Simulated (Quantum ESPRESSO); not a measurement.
# KBr: deformation potentials from strained cells

Aim: how do the band edges of KBr move and split under small strains? The cell was relaxed beforehand at this level; its volume lies 15.2 % under that of the starting entry.

Main program and level: Quantum ESPRESSO 7.5; DFT LDA, scalar-relativistic, plane waves, PseudoDojo norm-conserving pseudopotentials.

**1. The starting structure**

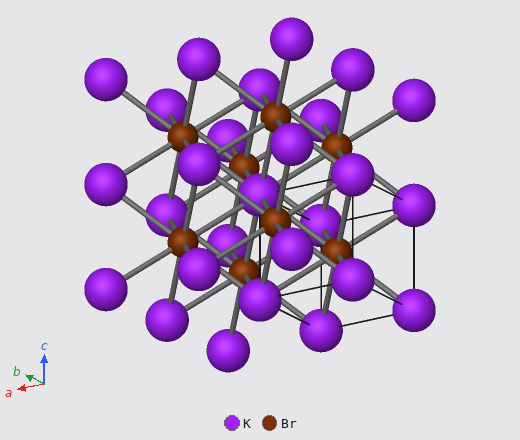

Start, viewed from a free direction; potassium purple, bromine brown. 2×2×2 cells are drawn. Some periodic images of atoms are drawn too.

**2. Ground state**

The self-consistent density of the unstrained cell, on which its band runs build.

Input file scf.in:

```
&CONTROL
  calculation = 'scf'
  prefix      = 'x'
  outdir      = './tmp'
  pseudo_dir  = './pseudo'
  tprnfor     = .true.
  tstress     = .true.
/
&SYSTEM
  ibrav       = 0
  nat         = 2
  ntyp        = 2
  ecutwfc     = 72.0
  occupations = 'fixed'
  nbnd        = 10
/
&ELECTRONS
  conv_thr         = 1.0d-12
  mixing_beta      = 0.7
  electron_maxstep = 100
/
ATOMIC_SPECIES
 K      39.0983  K.upf
 Br     79.9040  Br.upf
CELL_PARAMETERS angstrom
     3.827325953    0.000000000    0.000000000
     0.000000000    3.827325953    0.000000000
     0.000000000    0.000000000    3.827325953
ATOMIC_POSITIONS crystal
 K      0.000000000   0.000000000   0.000000000
 Br     0.500000000   0.500000000   0.500000000
K_POINTS automatic
 6 6 6 0 0 0
```

On the command line:

```console
OMP_NUM_THREADS=1 mpirun -n 4 pw.x -nk 4 -in scf.in > scf.out
```

Output:

```text
Program PWSCF v.7.5

     This program is part of the open-source Quantum ESPRESSO suite
     for quantum simulation of materials; please cite
         "P. Giannozzi et al., J. Phys.:Condens. Matter 21 395502 (2009);
         "P. Giannozzi et al., J. Phys.:Condens. Matter 29 465901 (2017);
         "P. Giannozzi et al., J. Chem. Phys. 152 154105 (2020);
     in publications or presentations arising from this work. More details at

     Message from routine setup:
[...]
Total force =     0.000000     Total SCF correction =     0.000000

     Computing stress (Cartesian axis) and pressure

          total   stress  (Ry/bohr**3)                   (kbar)     P=       -0.06
  -0.00000040   0.00000000   0.00000000           -0.06        0.00        0.00
   0.00000000  -0.00000040   0.00000000            0.00       -0.06        0.00
   0.00000000   0.00000000  -0.00000040            0.00        0.00       -0.06

     Writing all to output data dir ./tmp/x.save/ :
     XML data file, charge density, pseudopotentials, collected wavefunctions

   JOB DONE.
[key lines of the parts left out:]
!    total energy              =     -91.66229505 Ry
convergence has been achieved in  10 iterations
```

Wall time 4.3 s (4 MPI ranks of Arm Neoverse V1, shared host); peak memory 0.08 GiB.

Numbers from this step:

* free energy: -1247.1291 eV
* energy per atom: -623.5645 eV
* volume per atom: 28.03 Å³
* pressure: -0.006000 GPa
* gap on the ground-state mesh: 4.034 eV

At this level the gap is 4.03 eV on the k-mesh of the self-consistent run, which can miss the band edges.

**3. Curvature at the band edges**

The curvature is taken from levels at small steps around each extremum, in 13 directions and at two step lengths.

Input file bands.in:

```
&CONTROL
  verbosity = 'high'
  calculation = 'bands'
  prefix      = 'x'
  outdir      = './tmp'
  pseudo_dir  = './pseudo'
/
&SYSTEM
  nbnd = 16
  ibrav       = 0
  nat         = 2
  ntyp        = 2
  ecutwfc     = 72.0
  occupations = 'fixed'
/
&ELECTRONS
  diago_full_acc = .true.
  diago_thr_init = 1.0d-9
  conv_thr         = 1.0d-12
  mixing_beta      = 0.7
  electron_maxstep = 100
/
ATOMIC_SPECIES
 K      39.0983  K.upf
 Br     79.9040  Br.upf
CELL_PARAMETERS angstrom
     3.827325953    0.000000000    0.000000000
     0.000000000    3.827325953    0.000000000
     0.000000000    0.000000000    3.827325953
ATOMIC_POSITIONS crystal
 K      0.000000000   0.000000000   0.000000000
 Br     0.500000000   0.500000000   0.500000000
K_POINTS crystal
 212
   0.000000000  0.000000000  0.000000000 1
   0.004873103  0.000000000  0.000000000 1
   0.000000000  0.004873103  0.000000000 1
   0.000000000  0.000000000  0.004873103 1
   0.003445804  0.003445804  0.000000000 1
   0.003445804 -0.003445804  0.000000000 1
   0.003445804  0.000000000  0.003445804 1
   0.003445804  0.000000000 -0.003445804 1
      [... 204 more points cut here ...]
```

On the command line:

```console
OMP_NUM_THREADS=1 mpirun -n 4 pw.x -nk 4 -in bands.in > bands.out
```

Output:

```text
[banner, memory and clock lines left out]
Program PWSCF v.7.5

     Atomic positions and unit cell read from directory:
     ./tmp/x.save/

     Message from routine setup:
     using ibrav=0 with symmetry is DISCOURAGED, use correct ibrav instead

     G-vector sticks info

     bravais-lattice index     =            0
     lattice parameter (alat)  =       7.2326  a.u.
     unit-cell volume          =     378.3406 (a.u.)^3
     number of atoms/cell      =            2
     number of atomic types    =            2
     number of electrons       =        16.00
[...]
k = 0.0049 0.0000 0.0000 (  3887 PWs)   bands (ev):

   -24.6318  -9.7130  -8.2322  -8.2322  -8.2322   3.1959   3.1967   3.1967
[...]
k = 0.0000 0.0049 0.0000 (  3887 PWs)   bands (ev):

[...]
k = 0.0000 0.0000 0.0049 (  3887 PWs)   bands (ev):

[...]
[... levels at further points cut ...]
          k = 0.0106-0.0106-0.0106 (  3887 PWs)   bands (ev):

   -24.6318  -9.7135  -8.2325  -8.2325  -8.2309   3.1900   3.1942   3.1942
     7.5641   8.8494   8.8494  13.3111  13.3111  13.3203  16.2377  16.2377

     XML data file, pseudopotentials, collected wavefunctions
```

Wall time 34 s (4 MPI ranks); peak memory 0.08 GiB.

This step gave:

```
gap                             : 4.034 eV
least direct gap at the extrema : 4.356 eV
```

Principal masses from central differences at 0.008 and 0.03 1/Å; none where several bands meet, where no mass tensor could be fitted or where the gap at the point is too small for a parabola; 0.04 and 0.08 1/Å away from Γ, extrapolated to zero step, since the plane-wave count jumps with k. Band extrema:

```
      band  point  k1    k2    k3  valleys in the zone  degeneracy  E - E_VBM (eV)  direct gap there (eV)  m1 (m_e)  m2 (m_e)  m3 (m_e)  DOS mass of one valley (m_e)  conductivity mass (m_e)  non-parabolicity (1/eV)
conduction      Γ   0     0     0                    1           1           4.034                  4.356     0.301     0.301     0.301                         0.301                    0.301                        -
conduction      M   0  -0.5  -0.5                    3           1           4.893                  4.893     0.486     0.486     0.566                         0.512                     0.51                        -
   valence      M   0  -0.5  -0.5                    3           1               0                  4.893     0.377      2.73      2.73                          1.41                    0.885                        -
   valence      Γ   0     0     0                    1           3         -0.3226                  4.356         -         -         -                             -                        -                        -
```

The refined gap is 4.034 eV, within a few meV of the value on the ground-state mesh.

**4. Ground state of the strained cell: uniform, +1 %**

Uniform scaling of the cell gives the volume potentials and the stiffness against it.

The cell differs from the one that the last finished run ended in (a 3.827 → 3.866 Å, b 3.827 → 3.866 Å, c 3.827 → 3.866 Å).

Changes to scf.in since step 2:

```diff
@@ -17,3 +17,3 @@
 &ELECTRONS
-  conv_thr         = 1.0d-12
+  conv_thr         = 1.0d-10
   mixing_beta      = 0.7
@@ -25,5 +25,5 @@
 CELL_PARAMETERS angstrom
-     3.827325953    0.000000000    0.000000000
-     0.000000000    3.827325953    0.000000000
-     0.000000000    0.000000000    3.827325953
+     3.865599213    0.000000000    0.000000000
+     0.000000000    3.865599213    0.000000000
+     0.000000000    0.000000000    3.865599213
 ATOMIC_POSITIONS crystal
@@ -32,2 +32,2 @@
 K_POINTS automatic
- 6 6 6 0 0 0
+ 4 4 4 0 0 0
```

On the command line:

```console
OMP_NUM_THREADS=1 mpirun -n 4 pw.x -nk 4 -in scf.in > scf.out
```

Output:

```text
[banner, memory and clock lines left out]
Program PWSCF v.7.5

     Message from routine setup:
     using ibrav=0 with symmetry is DISCOURAGED, use correct ibrav instead

     G-vector sticks info

     bravais-lattice index     =            0
     lattice parameter (alat)  =       7.3049  a.u.
     unit-cell volume          =     389.8047 (a.u.)^3
     number of atoms/cell      =            2
     number of atomic types    =            2
     number of electrons       =        16.00
[...]
atom    2 type  2   force =     0.00000000    0.00000000    0.00000000

     Total force =     0.000000     Total SCF correction =     0.000000

     Computing stress (Cartesian axis) and pressure

          total   stress  (Ry/bohr**3)                   (kbar)     P=       -6.12
  -0.00004160   0.00000000   0.00000000           -6.12        0.00        0.00
   0.00000000  -0.00004160   0.00000000            0.00       -6.12        0.00
   0.00000000   0.00000000  -0.00004160            0.00        0.00       -6.12

     XML data file, charge density, pseudopotentials, collected wavefunctions
[key lines of the parts left out:]
!    total energy              =     -91.66147789 Ry
convergence has been achieved in   9 iterations
```

Run time: 2.8 s. Hardware: 4 MPI ranks; peak memory 0.29 GiB; 11 s of CPU time.

A gap read on the k-mesh alone can miss the band edges.

**5. Strained cell: uniform, +1 %**

The levels at the band extrema in this cell.

Input file bands.in:

```
&CONTROL
  verbosity = 'high'
  calculation = 'bands'
  prefix      = 'x'
  outdir      = './tmp'
  pseudo_dir  = './pseudo'
/
&SYSTEM
  nbnd = 14
  ibrav       = 0
  nat         = 2
  ntyp        = 2
  ecutwfc     = 72.0
  occupations = 'fixed'
/
&ELECTRONS
  diago_full_acc = .true.
  diago_thr_init = 1.0d-9
  conv_thr         = 1.0d-10
  mixing_beta      = 0.7
  electron_maxstep = 100
/
ATOMIC_SPECIES
 K      39.0983  K.upf
 Br     79.9040  Br.upf
CELL_PARAMETERS angstrom
     3.865599213    0.000000000    0.000000000
     0.000000000    3.865599213    0.000000000
     0.000000000    0.000000000    3.865599213
ATOMIC_POSITIONS crystal
 K      0.000000000   0.000000000   0.000000000
 Br     0.500000000   0.500000000   0.500000000
K_POINTS crystal
 4
   0.000000000  0.000000000  0.000000000 1
   0.000000000  0.500000000  0.500000000 1
   0.500000000  0.000000000  0.500000000 1
   0.500000000  0.500000000  0.000000000 1
```

On the command line:

```console
OMP_NUM_THREADS=1 mpirun -n 4 pw.x -nk 4 -in bands.in > bands.out
```

Output:

```text
[banner, memory and clock lines left out]
Program PWSCF v.7.5

     Atomic positions and unit cell read from directory:
     ./tmp/x.save/

     Message from routine setup:
     using ibrav=0 with symmetry is DISCOURAGED, use correct ibrav instead

     G-vector sticks info

     bravais-lattice index     =            0
     lattice parameter (alat)  =       7.3049  a.u.
     unit-cell volume          =     389.8047 (a.u.)^3
     number of atoms/cell      =            2
     number of atomic types    =            2
     number of electrons       =        16.00
[...]
7.1517   8.6159   8.6159  12.9746  12.9746  12.9746

          k = 0.0000 0.5000 0.5000 (  4012 PWs)   bands (ev):

   -24.9051  -9.5671  -8.7876  -8.7876  -8.4871   1.5443   1.5443   3.2396
     8.1355   9.5751  11.1309  11.1309  14.1030  14.1030

          k = 0.5000 0.0000 0.5000 (  4012 PWs)   bands (ev):

   -24.9051  -9.5671  -8.7876  -8.7876  -8.4871   1.5443   1.5443   3.2396
     8.1355   9.5751  11.1309  11.1309  14.1030  14.1030

          k = 0.5000 0.5000 0.0000 (  4012 PWs)   bands (ev):

   -24.9051  -9.5671  -8.7876  -8.7876  -8.4871   1.5443   1.5443   3.2396
     8.1355   9.5751  11.1309  11.1309  14.1030  14.1030

     XML data file, pseudopotentials, collected wavefunctions
```

The job ended after 1.4 s (4 MPI ranks; peak memory 0.29 GiB; 5.1 s of CPU time).

From the highest filled level of the list; bands 1 to 8 are filled. Levels at the listed points:

| k1 | k2 | k3 | band 6 (eV) | band 7 (eV) | band 8 (eV) | band 9 (eV) | band 10 (eV) | band 11 (eV) |
| --- | --- | --- | --- | --- | --- | --- | --- | --- |
| 0 | 0 | 0 | -0.3133 | -0.3133 | -0.3133 | 3.912 | 5.376 | 5.376 |
| 0 | 0.5 | 0.5 | -1.695 | -1.695 | 0 | 4.896 | 6.335 | 7.891 |
| 0.5 | 0 | 0.5 | -1.695 | -1.695 | 0 | 4.896 | 6.335 | 7.891 |
| 0.5 | 0.5 | 0 | -1.695 | -1.695 | 0 | 4.896 | 6.335 | 7.891 |

**6. Ground state of the strained cell: uniform, -1 %**

The same strain reversed: the difference of the two runs gives the linear term.

The cell differs from the one that the last finished run ended in (a 3.866 → 3.789 Å, b 3.866 → 3.789 Å, c 3.866 → 3.789 Å).

Changes to scf.in since step 4:

```diff
@@ -25,5 +25,5 @@
 CELL_PARAMETERS angstrom
-     3.865599213    0.000000000    0.000000000
-     0.000000000    3.865599213    0.000000000
-     0.000000000    0.000000000    3.865599213
+     3.789052693    0.000000000    0.000000000
+     0.000000000    3.789052693    0.000000000
+     0.000000000    0.000000000    3.789052693
 ATOMIC_POSITIONS crystal
```

On the command line:

```console
OMP_NUM_THREADS=1 mpirun -n 4 pw.x -nk 4 -in scf.in > scf.out
```

Output:

```text
[banner, memory and clock lines left out]
Program PWSCF v.7.5

     Message from routine setup:
     using ibrav=0 with symmetry is DISCOURAGED, use correct ibrav instead

     G-vector sticks info

     bravais-lattice index     =            0
     lattice parameter (alat)  =       7.1603  a.u.
     unit-cell volume          =     367.1035 (a.u.)^3
     number of atoms/cell      =            2
     number of atomic types    =            2
     number of electrons       =        16.00
[...]
atom    2 type  2   force =     0.00000000    0.00000000    0.00000000

     Total force =     0.000000     Total SCF correction =     0.000000

     Computing stress (Cartesian axis) and pressure

          total   stress  (Ry/bohr**3)                   (kbar)     P=        8.62
   0.00005857   0.00000000   0.00000000            8.62        0.00        0.00
   0.00000000   0.00005857   0.00000000            0.00        8.62        0.00
   0.00000000   0.00000000   0.00005857            0.00        0.00        8.62

     XML data file, charge density, pseudopotentials, collected wavefunctions
[key lines of the parts left out:]
!    total energy              =     -91.66134245 Ry
convergence has been achieved in   9 iterations
```

Elapsed: 2.7 s, on 4 MPI ranks; peak memory 0.29 GiB; 11 s of CPU time.

The run ends at a pressure of 0.86 GPa.

**7. Strained cell: uniform, -1 %**

Changes to bands.in since step 5:

```diff
@@ -26,5 +26,5 @@
 CELL_PARAMETERS angstrom
-     3.865599213    0.000000000    0.000000000
-     0.000000000    3.865599213    0.000000000
-     0.000000000    0.000000000    3.865599213
+     3.789052693    0.000000000    0.000000000
+     0.000000000    3.789052693    0.000000000
+     0.000000000    0.000000000    3.789052693
 ATOMIC_POSITIONS crystal
```

On the command line:

```console
OMP_NUM_THREADS=1 mpirun -n 4 pw.x -nk 4 -in bands.in > bands.out
```

Output:

```text
[banner, memory and clock lines left out]
Program PWSCF v.7.5

     Atomic positions and unit cell read from directory:
     ./tmp/x.save/

     Message from routine setup:
     using ibrav=0 with symmetry is DISCOURAGED, use correct ibrav instead

     G-vector sticks info

     bravais-lattice index     =            0
     lattice parameter (alat)  =       7.1603  a.u.
     unit-cell volume          =     367.1035 (a.u.)^3
     number of atoms/cell      =            2
     number of atomic types    =            2
     number of electrons       =        16.00
[...]
7.9790   9.0784   9.0784  13.6627  13.6627  13.6627

          k = 0.0000 0.5000 0.5000 (  3836 PWs)   bands (ev):

   -24.2674  -9.0813  -8.2053  -8.2053  -7.8381   2.0044   2.0044   3.8281
     8.6985  10.1993  11.7137  11.7137  15.1496  15.1496

          k = 0.5000 0.0000 0.5000 (  3836 PWs)   bands (ev):

   -24.2674  -9.0813  -8.2053  -8.2053  -7.8381   2.0044   2.0044   3.8281
     8.6985  10.1993  11.7137  11.7137  15.1496  15.1496

          k = 0.5000 0.5000 0.0000 (  3836 PWs)   bands (ev):

   -24.2674  -9.0813  -8.2053  -8.2053  -7.8381   2.0044   2.0044   3.8281
     8.6985  10.1993  11.7137  11.7137  15.1496  15.1496

     XML data file, pseudopotentials, collected wavefunctions
```

Run time: 1.2 s. Hardware: 4 MPI ranks; peak memory 0.29 GiB; 4.7 s of CPU time.

From the highest filled level of the list; bands 1 to 8 are filled. Levels at the listed points:

| k1 | k2 | k3 | band 6 (eV) | band 7 (eV) | band 8 (eV) | band 9 (eV) | band 10 (eV) | band 11 (eV) |
| --- | --- | --- | --- | --- | --- | --- | --- | --- |
| 0 | 0 | 0 | -0.3327 | -0.3327 | -0.3327 | 4.151 | 5.25 | 5.25 |
| 0 | 0.5 | 0.5 | -1.824 | -1.824 | 0 | 4.87 | 6.371 | 7.886 |
| 0.5 | 0 | 0.5 | -1.824 | -1.824 | 0 | 4.87 | 6.371 | 7.886 |
| 0.5 | 0.5 | 0 | -1.824 | -1.824 | 0 | 4.87 | 6.371 | 7.886 |

**8. Ground state of the strained cell: along z, +1 %**

A stretch along z lowers the symmetry: it can split degenerate edges and shift valleys on the z axis against those on x and y.

The cell differs from the one that the last finished run ended in (a 3.789 → 3.827 Å, b 3.789 → 3.827 Å, c 3.789 → 3.866 Å).

Changes to scf.in since step 6:

```diff
@@ -25,5 +25,5 @@
 CELL_PARAMETERS angstrom
-     3.789052693    0.000000000    0.000000000
-     0.000000000    3.789052693    0.000000000
-     0.000000000    0.000000000    3.789052693
+     3.827325953    0.000000000    0.000000000
+     0.000000000    3.827325953    0.000000000
+     0.000000000    0.000000000    3.865599213
 ATOMIC_POSITIONS crystal
```

On the command line:

```console
OMP_NUM_THREADS=1 mpirun -n 4 pw.x -nk 4 -in scf.in > scf.out
```

Output:

```text
[banner, memory and clock lines left out]
Program PWSCF v.7.5

     Message from routine setup:
     using ibrav=0 with symmetry is DISCOURAGED, use correct ibrav instead

     G-vector sticks info

     bravais-lattice index     =            0
     lattice parameter (alat)  =       7.2326  a.u.
     unit-cell volume          =     382.1240 (a.u.)^3
     number of atoms/cell      =            2
     number of atomic types    =            2
     number of electrons       =        16.00
[...]
atom    2 type  2   force =     0.00000000    0.00000000    0.00000000

     Total force =     0.000000     Total SCF correction =     0.000000

     Computing stress (Cartesian axis) and pressure

          total   stress  (Ry/bohr**3)                   (kbar)     P=       -1.70
  -0.00000165   0.00000000   0.00000000           -0.24        0.00        0.00
   0.00000000  -0.00000165   0.00000000            0.00       -0.24        0.00
   0.00000000   0.00000000  -0.00003140            0.00        0.00       -4.62

     XML data file, charge density, pseudopotentials, collected wavefunctions
[key lines of the parts left out:]
!    total energy              =     -91.66164323 Ry
convergence has been achieved in   9 iterations
```

Elapsed: 3.9 s, on 4 MPI ranks; peak memory 0.29 GiB; 15 s of CPU time.

The run ends at a pressure of -0.17 GPa.

**9. Strained cell: along z, +1 %**

Changes to bands.in since step 7:

```diff
@@ -26,5 +26,5 @@
 CELL_PARAMETERS angstrom
-     3.789052693    0.000000000    0.000000000
-     0.000000000    3.789052693    0.000000000
-     0.000000000    0.000000000    3.789052693
+     3.827325953    0.000000000    0.000000000
+     0.000000000    3.827325953    0.000000000
+     0.000000000    0.000000000    3.865599213
 ATOMIC_POSITIONS crystal
```

On the command line:

```console
OMP_NUM_THREADS=1 mpirun -n 4 pw.x -nk 4 -in bands.in > bands.out
```

Output:

```text
[banner, memory and clock lines left out]
Program PWSCF v.7.5

     Atomic positions and unit cell read from directory:
     ./tmp/x.save/

     Message from routine setup:
     using ibrav=0 with symmetry is DISCOURAGED, use correct ibrav instead

     G-vector sticks info

     bravais-lattice index     =            0
     lattice parameter (alat)  =       7.2326  a.u.
     unit-cell volume          =     382.1240 (a.u.)^3
     number of atoms/cell      =            2
     number of atomic types    =            2
     number of electrons       =        16.00
[...]
7.4169   8.7445   8.7907  13.1749  13.1749  13.2486

          k = 0.0000 0.5000 0.4950 (  3944 PWs)   bands (ev):

   -24.6979  -9.4141  -8.6046  -8.5859  -8.2747   1.6749   1.7098   3.4495
     8.3119   9.8063  11.3400  11.3688  14.4202  14.4665

          k = 0.5000 0.0000 0.4950 (  3944 PWs)   bands (ev):

   -24.6979  -9.4141  -8.6046  -8.5859  -8.2747   1.6749   1.7098   3.4495
     8.3119   9.8063  11.3400  11.3688  14.4202  14.4665

          k = 0.5000 0.5000 0.0000 (  3964 PWs)   bands (ev):

   -24.6957  -9.3992  -8.6003  -8.6003  -8.2772   1.6932   1.6932   3.3936
     8.3333   9.7214  11.2553  11.2553  14.4431  14.4431

     XML data file, pseudopotentials, collected wavefunctions
```

Wall time 1.3 s (4 MPI ranks); peak memory 0.29 GiB.

From the highest filled level of the list; bands 1 to 8 are filled. Levels at the listed points:

```csv
k1,k2,k3,band 6 (eV),band 7 (eV),band 8 (eV),band 9 (eV),band 10 (eV),band 11 (eV)
0,0,0,-0.3857,-0.3152,-0.3152,3.967,5.295,5.341
0,0.5,0.5,-1.774,-1.74,0,4.862,6.357,7.891
0.5,0,0.5,-1.774,-1.74,0,4.862,6.357,7.891
0.5,0.5,0,-1.756,-1.756,-0.0559,4.884,6.272,7.806
```

(Part 1 of 2 ends here.)

[Launcher and loader lines and one remark on files are left out of these logs.]

[Logs are printed without paths, hosts, clocks, repeated set-up lines and the standing remarks that a program may print on its own settings, such as how far it seeks lower states.]

[Hosts, paths, dates, database ids (printed as entryN), source tags and the programs' standing remarks are cut or masked in the printed files.]
